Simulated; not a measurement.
# Sn⁺ in [Kr] 4d10 5s2 5p1: an all-electron calculation

Aim: the levels, the sizes of the orbitals and the parts of the energy of the tin ion Sn+.

Method: scalar-relativistic Kohn-Sham, LDA (Slater exchange, VWN5 correlation), spin-polarised, spherical densities, finite nucleus; open shells are filled with parallel spins first. Code: a radial shooting solver on a logarithmic mesh, Libxc functionals.

## Step 1: The system

| Property | Result |
| --- | --- |
| element | tin (Z = 50) |
| charge | +1 |
| electrons | 49 |
| configuration | [Kr] 4d10 5s2 5p1 |
| nuclear rms radius | 4.6519 fm |

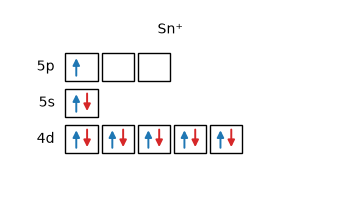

The shells outside the core, filled by Hund's rule for the drawing.

## Step 2: The calculation

Settings of this run:

```text
Z 50
configuration [Kr] 4d10 5s2 5p1 6s0 4f0
relativity scalar-relativistic
functional lda,vwn5
spin polarised
nucleus finite rms 4.6519 fm
c 137.035999084
```

Command:

```sh
python run_ks.py task.json out
```

This one command runs every case of the session in turn.

Q: Predict the outcome of this run.

The runs gave:

```
                        quantity                   value
                    total energy     -6171.47256 hartree
exchange-correlation share of it                  2.58 %
                            −T/E                  1.0437
          highest occupied level       5p up, -10.814 eV
    most extended occupied level  5p up, <r> = 2.87 bohr
 radius at density 0.001 e/bohr³               4.20 bohr
    maxima of the radial density                       4
         ionisation energy, NIST        14.633 (exp.) eV
```

The radial density shows 4 maxima for 5 occupied principal shells; where shells overlap, one shows as a shoulder or not at all. Relativity lifts −T/E to 1.044. Minus the highest eigenvalue, 10.814 eV, is 74 % of the tabulated ionisation energy (14.633 eV); the potential of a semilocal functional falls off too fast, so its top eigenvalue is too shallow. Open shells are spherical and high-spin; term and fine-structure splittings are not resolved. Spin-orbit splitting is averaged out at the scalar-relativistic level.

**Sources of the measured values.**

NIST reports: ionisation energy of Sn⁺ 14.6331 eV.

Cost: the run behind this took 0.3 s of wall time on one thread of Arm Neoverse N1. The host was shared with other jobs, which can slow a run.
